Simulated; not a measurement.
# Run report: C2H2O, single-point calculation

- system: C2H2O
- method: RKS revPBE-d3bjatm/def2-mTZVP

The geometry comes from this level: PBE0-D4/def2-TZVP.

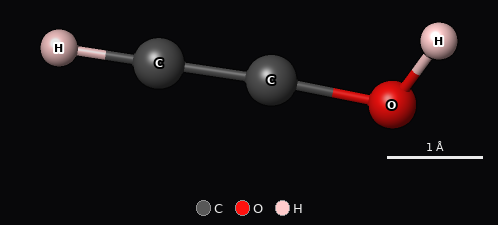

*The input geometry (ball-and-stick view, seen at a tilt).*

### Input file
```yaml
crystal:
  periodic: [false, false, false]
  atoms:
    - {symbol: C, position_ang: [-1.018056, 0.026350, -0.432120]}
    - {symbol: C, position_ang: [0.020039, -0.069723, 0.157530]}
    - {symbol: O, position_ang: [1.108008, -0.198780, 0.859471]}
    - {symbol: H, position_ang: [-1.935710, 0.113604, -0.960262]}
    - {symbol: H, position_ang: [1.875619, 0.054948, 0.333881]}
basis:
  gaussian: {orbitals: def2-mTZVP}
hamiltonian: {xc: {name: revPBE}, dispersion: d3bjatm, pseudopotentials: {relativity: scalar}}
accuracy: high
```

Launch command:
```bash
dft run in.yaml --threads 4 --pin off --events-out ev --progress --plain --max-ram 10444MiB
```

### Output
```
Functional definition: revPBE
  name "revPBE"
  cite "Zhang & Yang, Phys. Rev. Lett. 80, 890 (1998) doi:10.1103/PhysRevLett.80.890"
  cite "Perdew, Burke & Ernzerhof, Phys. Rev. Lett. 77, 3865 (1996) doi:10.1103/PhysRevLett.77.3865"
  parameter kappa = 1.245
  parameter beta = 0.06672455060314922
  exchange = pbe_x(kappa = kappa, mu = beta*pi^2/3)
  correlation = pbe_c(beta = beta)
1242 factors; integrals over basis functions are off by at most 3.7e-9 eV
mean field evaluation 1: about -4145.8699 eV, gradient 5.9e1 eV
mean field evaluation 2: about -4138.6732 eV, gradient 7.7e1 eV
mean field evaluation 4: about -4153.0772 eV, gradient 1.0e1 eV
mean field evaluation 8: about -4153.2914 eV, gradient 6.2e-1 eV
mean field evaluation 16: about -4153.2923 eV, gradient 7.8e-6 eV
mean field -4153.29227680 eV, -152.6306759698 hartree, gradient 6.8e-8 eV, S^2 0.000000; 0 other end points of the search recorded, 0 dependent functions left out
reference -4153.29228017 eV, -152.6306760935 hartree; 11, 11 occupied and 57, 57 virtual orbitals, 1242 factors
Total energy: -4153.43853179 eV, -152.6360507417 hartree
Relativity: scalar
```

### Summary

```csv
quantity,value
outcome,converged
total energy,−4153.4385 eV
mean-field energy,−4153.2923 eV
dispersion energy,−0.1463 eV
SCF solution under orbital rotations,stable
hardware,"4 threads of Arm Neoverse V2, 23 GiB of memory available, shared host"
wall time,0.7 s (CPU time 2.3 s)
peak memory,0.24 GiB
```
